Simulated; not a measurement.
# Ti4O5: B on a O site, part 2 of 3

Aim: put B on a O site into a supercell of Ti4O5 (I4/m host), relax it, and see where its spin, its levels and any extra charge sit.

DFT PBE, scalar-relativistic, plane waves, PAW.

### 4 The neutral defect

Input file input.yaml:

```yaml
crystal:
  lattice:
    - [3.306168, -3.306168, -6.225856]
    - [-3.306168, 3.306168, -6.225856]
    - [6.612336, 6.612336, -4.150571]
  atoms:
    - { symbol: Ti, position: [0.6651194992, 0.0613738895, 0.4177825427] }
    - { symbol: Ti, position: [0.6707949911, 0.0639569933, 0.9139811546] }
    - { symbol: Ti, position: [0.9946896223, 0.394617644, 0.4121631971] }
    - { symbol: Ti, position: [0.9966634503, 0.3896645769, 0.9119839041] }
    - { symbol: Ti, position: [0.3326663159, 0.7305937066, 0.413062061] }
    - { symbol: Ti, position: [0.3366930725, 0.7225570337, 0.9082828165], spin: 0.2 }
    - { symbol: Ti, position: [0.9984018016, 0.8042154444, 0.2945032982], spin: 0.2 }
    - { symbol: Ti, position: [0.9857836719, 0.8119891517, 0.8055290951] }
    - { symbol: Ti, position: [0.3200423966, 0.1391721231, 0.3103129834] }
    - { symbol: Ti, position: [0.315362037, 0.1469885922, 0.8046303647] }
    - { symbol: Ti, position: [0.6574606466, 0.4680442229, 0.3121891459] }
    - { symbol: Ti, position: [0.6565907029, 0.4687238378, 0.8114506773] }
    - { symbol: Ti, position: [0.3324542458, 0.5368227866, 0.1943034423], spin: 0.2 }
    - { symbol: Ti, position: [0.3459894991, 0.5240885459, 0.6958523372] }
    - { symbol: Ti, position: [0.6818258424, 0.8605609392, 0.1883798887] }
    - { symbol: Ti, position: [0.676947731, 0.859901196, 0.6898741174] }
    - { symbol: Ti, position: [0.0162419987, 0.1877684012, 0.1908175536] }
    - { symbol: Ti, position: [0.014478921, 0.1876697521, 0.6964627937] }
    - { symbol: Ti, position: [0.6653395984, 0.2729512831, 0.0845445402] }
    - { symbol: Ti, position: [0.6651108611, 0.2712321365, 0.5860729371] }
    - { symbol: Ti, position: [0.0019696395, 0.6072919054, 0.0926868168], spin: 0.2 }
    - { symbol: Ti, position: [-0.008491678, 0.6126860131, 0.5902013786] }
    - { symbol: Ti, position: [0.3326483368, 0.9336978956, 0.0916791241], spin: 0.2 }
    - { symbol: Ti, position: [0.3369764203, 0.9382833834, 0.5843677065] }
    - { symbol: B, position: [0.1557357093, 0.7813226184, 0.0936196609], spin: 0.2 }
    - { symbol: O, position: [0.1606379834, 0.7635941571, 0.6102397904] }
    - { symbol: O, position: [0.4952132998, 0.0984105125, 0.1111989855] }
    - { symbol: O, position: [0.4888593159, 0.1006485804, 0.6096557532] }
    - { symbol: O, position: [0.82731834, 0.4220827233, 0.1133301028] }
    - { symbol: O, position: [0.8286885498, 0.4273015928, 0.6113051146] }
    - { symbol: O, position: [0.8193477396, 0.0433116897, 0.2072029687] }
    - { symbol: O, position: [0.8218638017, 0.0421739473, 0.7024506403] }
    - { symbol: O, position: [0.1562106317, 0.3698996065, 0.2042373948] }
    - { symbol: O, position: [0.1541966125, 0.3791876411, 0.7003204841] }
    - { symbol: O, position: [0.494556356, 0.7036849266, 0.2055766134] }
    - { symbol: O, position: [0.5002948474, 0.7029041623, 0.6954584707] }
    - { symbol: O, position: [0.5075760146, 0.2934078378, 0.2963791034] }
    - { symbol: O, position: [0.508815693, 0.2910084862, 0.7973554854] }
    - { symbol: O, position: [0.8350027864, 0.6272930583, 0.3010647125] }
    - { symbol: O, position: [0.8392563709, 0.6284253258, 0.7995782836] }
    - { symbol: O, position: [0.1757734597, 0.96080225, 0.3007684476] }
    - { symbol: O, position: [0.1813836558, 0.9576188298, 0.791726979] }
    - { symbol: O, position: [0.1689045208, 0.5689944298, 0.3955760557] }
    - { symbol: O, position: [0.1658630398, 0.569473936, 0.8915213019] }
    - { symbol: O, position: [0.5102604121, 0.9031678778, 0.3878735846] }
    - { symbol: O, position: [0.501122088, 0.9101230369, 0.8895513881] }
    - { symbol: O, position: [0.8429858754, 0.2293457294, 0.3923225848] }
    - { symbol: O, position: [0.8450016474, 0.2288785627, 0.8939410635] }
    - { symbol: O, position: [0.4956813485, 0.5012524986, 0.0034617901] }
    - { symbol: O, position: [0.4965852875, 0.5007264811, 0.5015583951] }
    - { symbol: O, position: [0.8263050453, 0.8246753809, -0.0027725842] }
    - { symbol: O, position: [0.8369659869, 0.8348245951, 0.4962287269] }
    - { symbol: O, position: [0.1752261875, 0.1740150831, -0.0019471483] }
    - { symbol: O, position: [0.1637963577, 0.1675116393, 0.5022880552] }
magnetization:
  spin_polarized: true
basis:
  ecutwfc: 420
  fft_grid_basis: typed
kpoints:
  mp_grid: { grid: [2, 2, 1] }
hamiltonian:
  xc: pbe
  pseudopotentials: { kind: paw }
scf:
  occupations: { method: gaussian, width: 0.05 }
output:
  forces: true
  stress: false
  eigenvalues: true
  bader: true
  write_density: true
  volumetric_format: npy
  populations: true
```

On the command line:

```
> dft run input.yaml --threads 8 --pin off --max-ram 16384MiB --backend cpu --events-out ev --progress --plain --runs-dir out
```

Standard output:

```text
Warning: RAYON_NUM_THREADS=8 ignored (pool sized by the plan → 8); use --threads N
Engine: dft, x86_64-unknown-linux-gnu
Pseudopotentials: kind: paw
Pseudopotential: Ti, paw, valence charge 12, recommended cutoff 420 eV (normal), Ti.paw
Pseudopotential: B, paw, valence charge 3, recommended cutoff 420 eV (normal), B.paw
Pseudopotential: O, paw, valence charge 6, recommended cutoff 420 eV (normal), O.paw
Functional definition: PBE
  parameter kappa = 0.804
  parameter beta = 0.06672455060314922
  exchange = pbe_x(kappa = kappa, mu = beta*pi^2/3)
  correlation = pbe_c(beta = beta)
Crystal: 54 atoms, lattice volume = 544.426 Å³
Basis set: ecut = 420 eV, 10611 PW (Γ), exchange–correlation on 108×108×144 points (8 copies of the dense FFT grid, shifted against one another)
Bands: 288, of which v1, the nominal top of the filled ones, is band 233 counted from 1 (232 counted from 0)
Symmetry: 1 space group operations
Space group: P1 (ITA 1), of the structure as read, at distance tolerance 8.2e-5 Å
Magnetic group: BNS 1.1 (UNI 1), of the structure as read, at distance tolerance 8.2e-5 Å
k-points: 4
Non-local potential: Ti, projectors of the file, l = 0: 3, l = 1: 2, l = 2: 3, l = 3: 1
Non-local potential: B, projectors of the file, l = 0: 2, l = 1: 2, l = 2: 1
Non-local potential: O, projectors of the file, l = 0: 2, l = 1: 2, l = 2: 1
PAW form: soft (Blöchl's): semilocal exchange-correlation on the pseudo side does not see the compensation charge
PAW one-centre angular grid: Ti, 590 points (default); XC on 64 Gauss nodes
PAW one-centre angular grid: B, 110 points (default); XC on 64 Gauss nodes
PAW one-centre angular grid: O, 110 points (default); XC on 64 Gauss nodes
Initial density: superposition of atomic densities (chi_scale 0.1, normalization cell, long waves kept (reshape's long-wave potential 0.44 eV rms))
Starting moments: Σ|m| = 1.2 μB on 6 of 54 sites
Initial wavefunctions: pseudopotential atomic-orbital guess
Functional: x = pbe(κ = 0.804, μ = 0.2195149727645171), c = pbe(β = 0.06672455060314922)
SCF iter   1: F=—  HF=-76674.044602 eV  |F-HF|=—  |Δ(HF+E_count)|=         —  Δρ=4.72e-2 (↑4.44e-2 ↓4.72e-2)  dr2=9.65e1  dr2_m=7.57e-2  M=0.230 μB ∫|m|=0.281 μB  β_m=0.30  ethr=3.10e-3  ⟨swp⟩=5.0  Hψ=8931  notcnv=0  defer=29
Mixer restart at iter 1: flushing history
preconditioner: auto → Kerker (q_TF=auto, 2.658 Å⁻¹)  [metal: Δε(μ)=0.015 eV  Ē_g=9.410 eV  σ=0.050 eV  W_gap=0.16  n_scr=180 (ndim 8)  ℏωp=26.3 eV  f_vac=0.000  D(μ)=26.66/eV (n_scr^D=232)]
spin=Collinear: Kerker preconditioning applied to the charge; magnetization (m = ρ↑ − ρ↓) channel mixes plain (no charge-response kernel on spin).
SCF iter   2: F=—  HF=-76676.041047 eV  |F-HF|=—  |Δ(HF+E_count)|=    2.00e0  Δρ=2.90e-2 (↑2.59e-2 ↓2.90e-2)  dr2=6.02e1  dr2_m=4.24e-2  M=0.181 μB ∫|m|=0.222 μB  β_m=0.47  ethr=3.10e-3  ⟨swp⟩=2.0  Hψ=3602  notcnv=0  defer=358
[... 29 lines left out ...]
SCF iter  32: F=—  HF=-76673.390046 eV  |F-HF|=—  |Δ(HF+E_count)|=   1.46e-9  Δρ=6.95e-7 (↑6.95e-7 ↓5.07e-7)  dr2=7.09e-9  dr2_m=9.53e-10  M=0.000 μB ∫|m|=0.001 μB  β_m=0.91  ethr=1.38e-12  ⟨swp⟩=2.0  Hψ=4197  notcnv=0
SCF iter  33: F=—  HF=-76673.390046 eV  |F-HF|=—  |Δ(HF+E_count)|=   2.43e-9  Δρ=6.92e-7 (↑6.56e-7 ↓6.92e-7)  dr2=1.22e-8  dr2_m=5.47e-10  M=0.000 μB ∫|m|=0.001 μB  β_m=0.73  ethr=1.38e-12  ⟨swp⟩=2.0  Hψ=4200  notcnv=0
SCF iter  34: F=-76673.390046 eV  HF=-76673.390046 eV  |F-HF|=1.76e-8  |Δ(HF+E_count)|=   1.30e-9  Δρ=7.16e-7 (↑6.31e-7 ↓7.16e-7)  dr2=1.85e-8  dr2_m=2.85e-10  M=0.000 μB ∫|m|=0.000 μB  ethr=1.38e-12  ⟨swp⟩=2.0  Hψ=4200  notcnv=0
SCF 1 converged in 34 iterations: F = -76673.390046 eV  dr2 = 1.85e-8
WARN: the starting moments were not kept: the SCF closed with an absolute magnetisation of 4.7e-4 μB, where they sum to 1.2 μB in size (6 sites). That is at most 0.1 of that sum. Measured as dr2_m measures the in/out step, that magnetisation stands 1.1e-8 eV from none, at or under the dr2_threshold of 1.0e-7 eV: it is no larger than a step whose dr2_m would equal this threshold. The system may hold no moment; this SCF shows only that its start led to no more than that. To try another start: raise the starting moments (crystal.atoms[].spin, magnetization.per_species, magnetization.initial_magnetization, or on a non-collinear deck that types none of these the spinor_matrix: blocks that start its atoms; where the total moment is fixed, keep their sum and leave initial_magnetization as it is; typed ones take the place of any that the run laid by itself, positive ones on a crystal's lanthanoids without a Hubbard term where scf.initial_density.shell_occupations: [] is typed) or, if the notice of its spin-set hold's release reads "site moments contracting" or "site moments show no strong build", lengthen the hold (scf.mixing.spin_hold: { on: { confirm: 4 } }). Each may lead to a state that holds a moment. A second SCF, from the converged charge density, with the starting moments and any scf.initial_density.shell_occupations laid on it anew, would have followed, and was not run: the deck does not ask for one (magnetization.retry_lost_moments is false, the default). To let it run, set magnetization.retry_lost_moments: true and run the deck again, where that key's refused combinations let it; where memory then withholds it, that run's warning says so.
SCF converged after 34 iterations
Magnetization: 0.0002 μB (232.5001 up, 232.4999 down)
Absolute magnetization: 0.0005 μB (∫|ρ↑−ρ↓|, with the PAW one-centre terms)
Spin contamination: 0.0000 ħ² per cell (⟨S²⟩ above its minimum at these occupations)
Per-site moments (μB) at R_I (Å): [(-3.7133610303226562e-6, 0.8258439975847279), (-3.0578018480846225e-6, 0.8295583639066278), (-8.531155413969087e-6, 0.8395529138342172), (-1.2015668710784457e-5, 0.8312767678965863), (-1.423721806830824e-5, 0.8328745116277483), (-3.989006808330143e-6, 0.8202314259930248), (-4.847917601764788e-6, 0.8492816885225282), (-2.525481719891302e-6, 0.8120552847643628), (5.650527268664505e-5, 0.8216553382642025), (-3.109370111893919e-6, 0.8138026735097785), (3.678431241777187e-5, 0.8203517395732646), (1.0734413212671491e-5, 0.829320572161683), (-1.0718776029278337e-5, 0.8300184180642294), (-1.0983077045068912e-5, 0.8211609714201306), (4.0918349629703075e-5, 0.8167247952429992), (-6.428650137311614e-6, 0.8280260517797355), (2.8555290559391485e-5, 0.8159249704503928), (2.354899011918915e-6, 0.8172244814259546), (5.017347626599383e-6, 0.8289058379820001), (4.86783217952502e-6, 0.8340995931708223), (-1.6363345109081442e-6, 0.8443463112886729), (6.702115513758103e-6, 0.8120140653374814), (-1.2272463626667358e-6, 0.8437050396949136), (-4.9812063197528425e-6, 0.8382263208372764), (3.1269861290597255e-7, 0.8437050396949136), (-4.1056465425538e-7, 0.8574672611382674), (-5.897722067633306e-7, 0.8458421415052857), (-3.1840884295821247e-7, 0.8492014457791558), (1.8901365149008482e-7, 0.8558617585451813), (-2.6265831313097706e-8, 0.8584460581890546), (2.152058445145043e-6, 0.856931775287446), (1.7713366233593734e-7, 0.8578468585960177), (1.2156911456972276e-7, 0.8556294858083606), (-2.959980088410959e-7, 0.8587828400052513), (1.675056926844686e-6, 0.8589537978621441), (-5.50815661426357e-7, 0.8484283737128209), (2.6972950454056184e-6, 0.8579608752241097), (1.007825867380204e-7, 0.8581402229818316), (-3.948580676225734e-7, 0.8477110191789056), (3.6429758675211547e-7, 0.8611917713907188), (6.116249213490376e-7, 0.8482864811369045), (-3.1393343878693155e-7, 0.8492291097535802), (4.867650485236298e-7, 0.8633226200742043), (-3.8948278425361316e-7, 0.8636641015685295), (-3.783054736864177e-7, 0.8581318880370065), (7.195427801093073e-8, 0.8635902865996256), (5.908951511949489e-8, 0.8504844580295079), (-5.081688649761427e-7, 0.8363956132123392), (4.0136443493344935e-7, 0.8202314259930248), (4.2849519126121213e-7, 0.8203517395732646), (-2.6360697907641006e-7, 0.8120552847643628), (1.767402828377797e-7, 0.8120140653374814), (-5.09721849108045e-7, 0.8138026735097785), (-8.709563172203552e-7, 0.8172244814259546)]
Free energy (F): -76673.390046 eV
Harris-Foulkes:  -76673.390046 eV  (|F-HF|=1.76e-8)
Internal energy: -76673.368827 eV  (E = F + TS)
E sigma→0 (E₀):  -76673.379436 eV
Entropy (-TS):   -0.021219 eV (-0.393 meV/atom)
Fermi energy:    15.089152 eV
--- Per-component energies (eV) ---
  E_band       = -3115.386793
  E_kinetic    = 11764.363434
  E_local      = -27341.419786  (includes V_loc(G=0)·N_el)
  E_nonlocal   = 1586.850761
  E_hartree    = 10882.350883
  E_xc         = -4550.054791
  E_vxc        = -5750.488880  (∫ρ·V_xc dr)
  E_paw        = -29808.958273  (= ΣΔE_a)
  E_vpaw       = -5139.467662  (= ΣTr[D̂ρ^β])
  E_aug_tail   = 0.073527  (compensation charges beyond the density's cutoff)
  E_ewald      = -39206.574581
  E_smearing   = -0.021219  (= −TS)
  E_closure    = -0.000000  (closes the sum)
  Σ components = -76673.390046   (vs F -76673.390046, Δ=0.00e0)
--- Forces (eV/Å), atoms counted from 1 ---
  atom   1  Ti     0.00172745     0.00781608    -0.00414479
  atom   2  Ti     0.00021930     0.00077499    -0.00411831
  atom   3  Ti     0.00086493     0.00726771     0.00437126
  atom   4  Ti    -0.00533786     0.00919605     0.01162967
  atom   5  Ti     0.00982314     0.00396835    -0.00487961
  atom   6  Ti    -0.01040564    -0.01006563    -0.00799830
  atom   7  Ti    -0.00984611    -0.01465845    -0.00801938
  atom   8  Ti    -0.00047549     0.00471310    -0.00059086
  atom   9  Ti     0.00468599     0.00421009     0.00949779
  atom  10  Ti     0.00376088     0.00556470     0.00985554
  atom  11  Ti     0.00496241     0.00739917     0.00456497
  atom  12  Ti     0.01009846     0.00339501     0.00331161
  atom  13  Ti    -0.00166470    -0.00267336    -0.00725391
  atom  14  Ti    -0.00884247    -0.00349183    -0.00804997
  atom  15  Ti    -0.00634318    -0.01109373    -0.00367660
  atom  16  Ti    -0.00810927     0.00135282    -0.00026629
  atom  17  Ti     0.00028812    -0.00085637     0.00810238
  atom  18  Ti    -0.00328763     0.00520262    -0.00486047
  atom  19  Ti    -0.01062996    -0.00395439    -0.00347471
  atom  20  Ti     0.00037243    -0.00143345    -0.00509040
  atom  21  Ti     0.00855523    -0.00358932     0.00318394
  atom  22  Ti     0.00202897    -0.00513473    -0.00456808
  atom  23  Ti     0.00453641    -0.01213385     0.00627212
  atom  24  Ti     0.00283534    -0.00108739     0.00382610
  atom  25  B      0.00143996     0.00378480     0.00237945
  atom  26  O     -0.00030034     0.00402039     0.00152280
  atom  27  O     -0.00200211     0.00825951     0.00757336
  atom  28  O     -0.00127854     0.00074085    -0.00035859
  atom  29  O     -0.00100380     0.00142984    -0.00036944
  atom  30  O      0.00141369     0.00354484     0.00169260
  atom  31  O      0.00107078     0.01093960     0.00539073
  atom  32  O      0.00005018    -0.00192185     0.00342591
  atom  33  O     -0.00421072    -0.00263106     0.00130522
  atom  34  O      0.00353874    -0.00117661    -0.00418856
  atom  35  O     -0.00989554    -0.00199390     0.00428372
  atom  36  O      0.00640421    -0.00415163     0.00158065
  atom  37  O      0.00289062    -0.00254963    -0.00822732
  atom  38  O     -0.00476565    -0.00270852    -0.00382234
  atom  39  O      0.00004670     0.00149379     0.00038346
  atom  40  O     -0.00164062    -0.00251833    -0.00222486
  atom  41  O      0.00025317     0.00820922    -0.00487848
  atom  42  O     -0.00303341    -0.00034637    -0.00019890
  atom  43  O      0.00332486     0.00191671     0.00216257
  atom  44  O     -0.00115823     0.00074808    -0.00399815
  atom  45  O      0.00453194     0.00128443    -0.00192700
  atom  46  O      0.00283132    -0.00253793    -0.00375535
  atom  47  O      0.00098959     0.00021898     0.00120549
  atom  48  O      0.00711409    -0.00838023     0.00621911
  atom  49  O     -0.00693364    -0.00719454     0.00156356
  atom  50  O      0.00725468    -0.00258978    -0.00021372
  atom  51  O     -0.00257870     0.00354829    -0.00151558
  atom  52  O      0.00636239     0.00441725     0.00159216
  atom  53  O      0.00062060    -0.00206740    -0.00176578
  atom  54  O     -0.00113442    -0.00247630    -0.00246926
  max |Σ_I F_I| component: 1.85e-5 eV/Å
--- Band table (eV; the first three rows and the last of 8) ---
[... 4 lines left out ...]
--- Löwdin populations: 54 sites ---
  site symbol       q [e]    m [muB]
     0     Ti     11.0904    -0.0000
     1     Ti     11.0934    -0.0000
     2     Ti     11.0773    -0.0000
     3     Ti     11.0795    -0.0000
     4     Ti     11.0674    -0.0000
     5     Ti     11.1079    -0.0000
     6     Ti     11.1216    -0.0000
     7     Ti     11.0418    -0.0000
     8     Ti     11.0497     0.0001
     9     Ti     11.0391    -0.0000
    10     Ti     11.0498     0.0001
    11     Ti     11.1052     0.0000
    12     Ti     11.0606    -0.0000
    13     Ti     11.0572    -0.0000
    14     Ti     11.0397     0.0001
    15     Ti     11.0831    -0.0000
    16     Ti     11.0318     0.0000
    17     Ti     11.0658     0.0000
    18     Ti     11.0885     0.0000
    19     Ti     11.1031     0.0000
    20     Ti     11.1271    -0.0000
    21     Ti     11.0598     0.0000
    22     Ti     11.1154    -0.0000
    23     Ti     11.1029    -0.0000
    24      B      3.8761     0.0000
    25      O      6.6896    -0.0000
    26      O      6.6914    -0.0000
    27      O      6.6696    -0.0000
    28      O      6.7099     0.0000
    29      O      6.7010     0.0000
    30      O      6.7006     0.0000
    31      O      6.6950     0.0000
    32      O      6.6828    -0.0000
    33      O      6.6917    -0.0000
    34      O      6.6903     0.0000
    35      O      6.6980    -0.0000
    36      O      6.7276     0.0000
    37      O      6.6931     0.0000
    38      O      6.6716    -0.0000
    39      O      6.6900     0.0000
    40      O      6.6723     0.0000
    41      O      6.6760    -0.0000
    42      O      6.6830     0.0000
    43      O      6.6940    -0.0000
    44      O      6.6844    -0.0000
    45      O      6.7095     0.0000
    46      O      6.6710    -0.0000
    47      O      6.6478    -0.0000
    48      O      6.6268     0.0000
    49      O      6.6313     0.0000
    50      O      6.6161    -0.0000
    51      O      6.6442     0.0000
    52      O      6.6191    -0.0000
    53      O      6.6364    -0.0000
  spilling = 0.003553 (of n_electrons = 465.000000)
--- Bader charges: 54 sites ---
  site symbol  charge [e]  shift [e]    m [muB]
     0     Ti      1.6879     0.0008     0.0000
     1     Ti      1.6793     0.0007     0.0000
     2     Ti      1.7073     0.0006     0.0000
     3     Ti      1.7079     0.0007     0.0000
     4     Ti      1.7120     0.0006     0.0000
     5     Ti      1.6393     0.0000     0.0000
     6     Ti      1.6248     0.0003     0.0000
     7     Ti      1.7547     0.0009     0.0000
     8     Ti      1.7484     0.0009     0.0001
     9     Ti      1.7522     0.0009     0.0000
    10     Ti      1.7454     0.0008     0.0001
    11     Ti      1.6636     0.0005     0.0000
    12     Ti      1.6883     0.0003     0.0000
    13     Ti      1.7382     0.0008     0.0000
    14     Ti      1.7491     0.0009     0.0001
    15     Ti      1.6889     0.0006     0.0000
    16     Ti      1.7612     0.0009     0.0000
    17     Ti      1.7298     0.0009     0.0000
    18     Ti      1.6837     0.0008     0.0000
    19     Ti      1.6625     0.0006     0.0000
    20     Ti      1.6073     0.0004     0.0000
    21     Ti      1.7411     0.0009     0.0000
    22     Ti      1.6237     0.0003     0.0000
    23     Ti      1.6685     0.0006     0.0000
    24      B     -1.5099     0.0019     0.0000
    25      O     -1.3715     0.0003     0.0000
    26      O     -1.3630     0.0003     0.0000
    27      O     -1.3698     0.0005     0.0000
    28      O     -1.3603     0.0002     0.0000
    29      O     -1.3720     0.0002     0.0000
    30      O     -1.3569     0.0002     0.0000
    31      O     -1.3688     0.0003     0.0000
    32      O     -1.3642     0.0003     0.0000
    33      O     -1.3685     0.0003     0.0000
    34      O     -1.3601     0.0002     0.0000
    35      O     -1.3719     0.0002     0.0000
    36      O     -1.3621     0.0000     0.0000
    37      O     -1.3656     0.0003     0.0000
    38      O     -1.3651     0.0003     0.0000
    39      O     -1.3705     0.0003     0.0000
    40      O     -1.3632     0.0003     0.0000
    41      O     -1.3639     0.0004     0.0000
    42      O     -1.3718     0.0002     0.0000
    43      O     -1.3591     0.0002     0.0000
    44      O     -1.3630     0.0003     0.0000
    45      O     -1.3501     0.0000     0.0000
    46      O     -1.3681     0.0005     0.0000
    47      O     -1.3870     0.0007     0.0000
    48      O     -1.3010     0.0015     0.0000
    49      O     -1.3125     0.0016     0.0000
    50      O     -1.3070     0.0017     0.0000
    51      O     -1.3003     0.0014     0.0000
    52      O     -1.3061     0.0016     0.0000
    53      O     -1.3122     0.0015     0.0000
  estimated error of the sums over rays = 6.3e-4 e
```

Run time: 86 s. Hardware: 8 threads of Intel Xeon Platinum 8488C (Sapphire Rapids), shared host; peak memory 5 GiB.

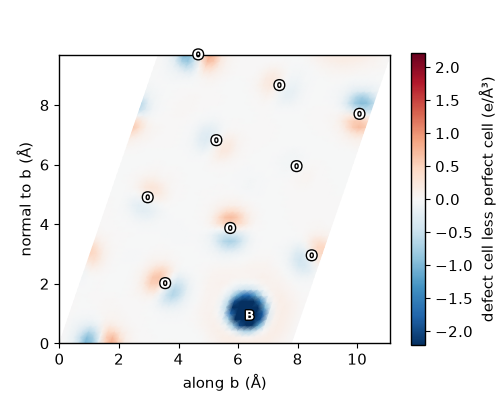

Density of the defect cell less that of the perfect one in a lattice plane of the grid's cell (edges 7.79 and 10.23 Å, at 0.164 of the third edge), which holds B and O; moved atoms show as pairs of gain and loss.

(Part 2 of 3 ends here.)
